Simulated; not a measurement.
# How far exchange reaches in KCrO₂

KCrO₂ in the trigonal space group R3̄m, with a = 3.044 Å and c = 17.892 Å. The couplings belong to the antiferromagnetic state, computed with PBEsol+U (a plane-wave cutoff of 420 eV and 5 × 10 × 10 k-points for the magnetic cell of 8 atoms), with U = 3.5 eV on Cr d; the moments are 2.53 μB on Cr, counted near the atoms alone. They come from small turns of the moments, whose directions were held while everything else could respond. Energies follow E = −Σ J(ij) e(i)·e(j) over all i ≠ j (each pair enters twice) with unit vectors e; J > 0 favours parallel moments.

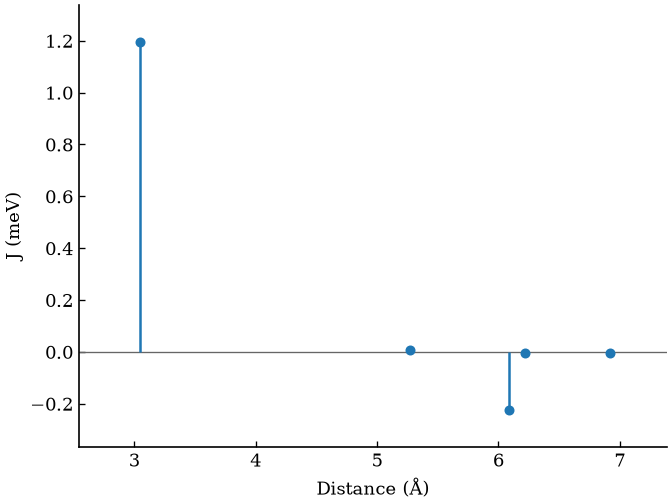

The couplings that matter, and how the neighbours point in this state:

```
distance (Å)  parallel neighbours  antiparallel neighbours  J (meV)
        3.04                    6                        0     1.20
        6.09                    6                        0    −0.22
```

## Questions

1. What is the strongest coupling?
2. Add up the couplings of one atom, with a plus sign for parallel and a minus sign for antiparallel neighbours. Which ordering temperature does mean-field theory give?

## Answers

1. Pairs Cr–Cr at 3.04 Å (6 neighbours) have the strongest coupling: 1.20 meV, which favours parallel moments.
2. The sum is 5.88 meV. Mean-field theory for classical spins gives T = 2 × 5.88 meV / (3 k_B) = 45 K. But these couplings join the atoms only into layers, and an isotropic model of layers alone has no transition above 0 K; weak couplings between them and anisotropy decide the real one.

As a check, the couplings were set against total energies of other collinear orders: the costlier of the two lies 8.14 meV a magnetic atom above this state in self-consistent runs, and 9.72 meV by the couplings. This is the order of the calculation; it isn't set against experiment here.

What the underlying runs cost (PBEsol+U, spin-polarised, KCrO2, 8 atoms, cutoff 420 eV), all on 4 threads of Arm Neoverse V1, shared host:

| run | k-mesh | wall time |
| --- | --- | --- |
| SCF | 10×5×10 | 20 s |
| SCF | 10×10×5 | 17 s |
| SCF, exchange couplings and bands, from a saved state | 5×10×10 | 11 min |

Each time is that of one step. Some steps read the files of earlier runs, which need not all be listed here.
